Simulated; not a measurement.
# Counting the atoms in a cell of BaH₄O₃

BaH₄O₃ in the orthorhombic space group Pmc2₁, a = 3.914 Å, b = 6.318 Å and c = 6.880 Å. Cell and atoms were relaxed with r²SCAN.

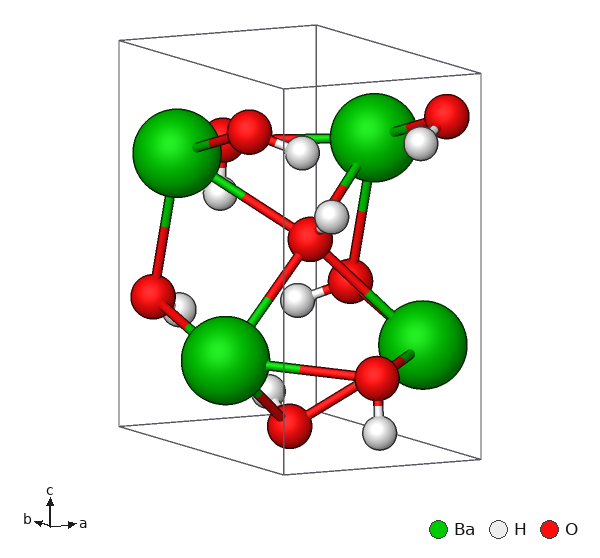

An atom on a face belongs half to this cell, one on an edge a quarter and one at a corner an eighth, since the neighbouring cells share it. That gives:

```
element      place  drawn  share of each  atoms
     Ba  on a face      4            1/2      2
      H     inside      8              1      8
      O  on a face      4            1/2      2
      O     inside      4              1      4
```

So the cell holds 2 Ba, 8 H and 6 O, which is two formula units of BaH₄O₃.

Its volume is 170.14 Å³ and the atoms in it weigh 378.71 u, so the density is 378.71 × 1.6605 / 170.14 = 3.70 g/cm³.

Whether BaH₄O₃ takes this structure at room conditions isn't tested here.

Measured cost: 97 s on 4 threads of Arm Neoverse V2, shared host (cell relaxation, r2SCAN, BaH4O3, 16 atoms, k-mesh 7×5×4, cutoff 500 eV).
